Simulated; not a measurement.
# Neighbours in Na₆MgCl₈, shell by shell

Na₆MgCl₈ (space group Fm3̄m, No. 225), with a = 10.872 Å. Cell and atoms were relaxed with LDA.

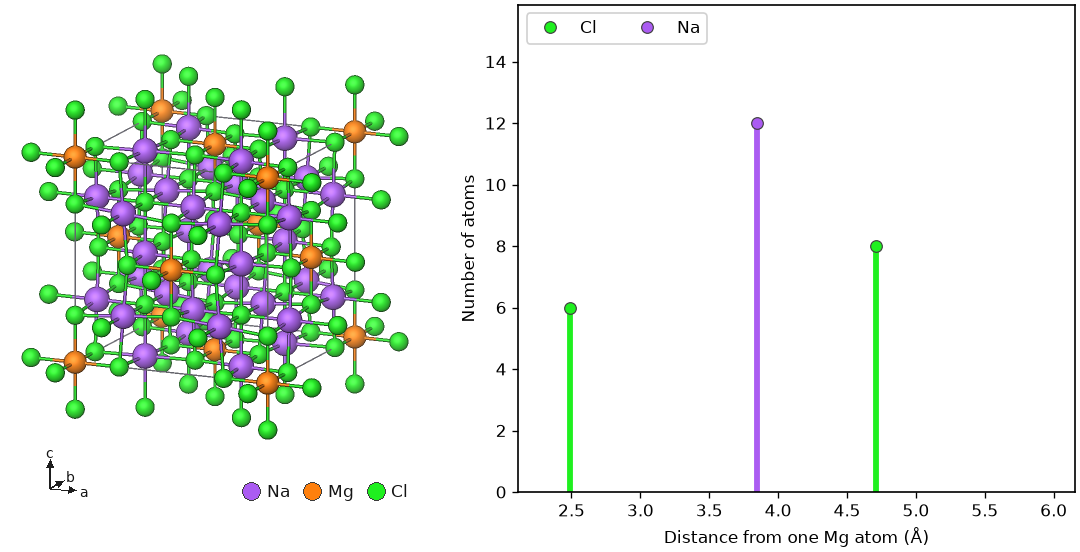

Counting outward from one Mg, the atoms come in shells: 6 Cl at 2.49 Å, 12 Na at 3.84 Å and 8 Cl at 4.71 Å. These are the distances at which a pair distribution function of the crystal peaks.

| distance (Å) | element | atoms |
| --- | --- | --- |
| 2.487 | Cl | 6 |
| 3.844 | Na | 12 |
| 4.708 | Cl | 8 |

The structure is taken as given: this run doesn't tell whether it is the form that the compound takes at room conditions.

Cost of the run (cell relaxation, LDA, Na6MgCl8, 15 atoms, k-mesh 4×4×4, cutoff 420 eV): 39 s of wall time on 1 thread of Intel Xeon Platinum 8175M at 2.50GHz (Skylake/Cascade Lake), shared host.
